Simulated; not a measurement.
# Neighbours in Cr₂HgS₄, shell by shell

Cr₂HgS₄, cubic, space group Fd3̄m (No. 227); a = 10.053 Å. The picture shows the structure after relaxing cell and atoms with LDA.

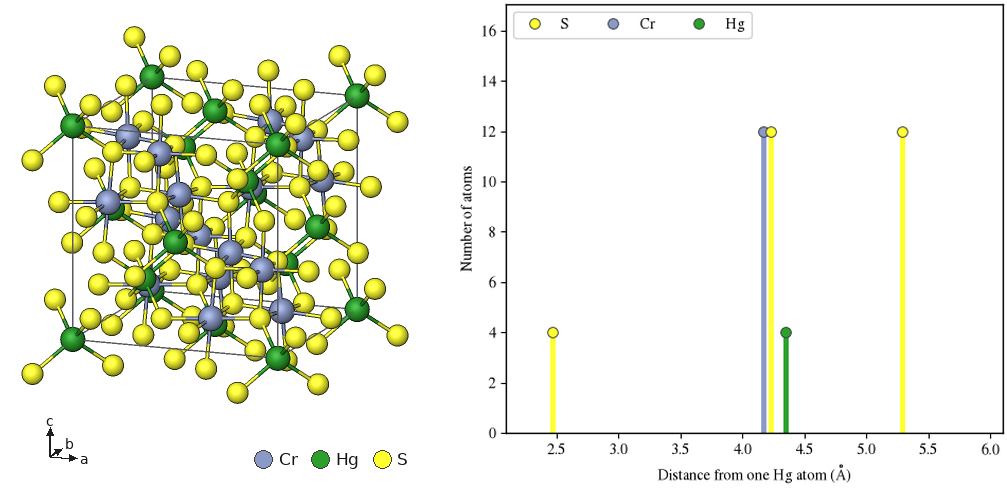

Counting outward from one Hg, the atoms come in shells: 4 S at 2.47 Å, 12 Cr at 4.17 Å, 12 S at 4.23 Å and 4 Hg at 4.35 Å. A pair distribution function has its peaks at these distances, each broadened by the atoms' motion. The nearest other Hg atoms lie 4.35 Å away, 1.77 times as far as the first shell.

```
distance (Å)  element  atoms
       2.465        S      4
       4.168       Cr     12
       4.228        S     12
       4.353       Hg      4
       5.291        S     12
```

The run (cell relaxation, LDA, spin-polarised, Cr2HgS4, 14 atoms, k-mesh 4×4×4, cutoff 420 eV) took 30 s on 8 threads of Arm Neoverse V1, shared host.
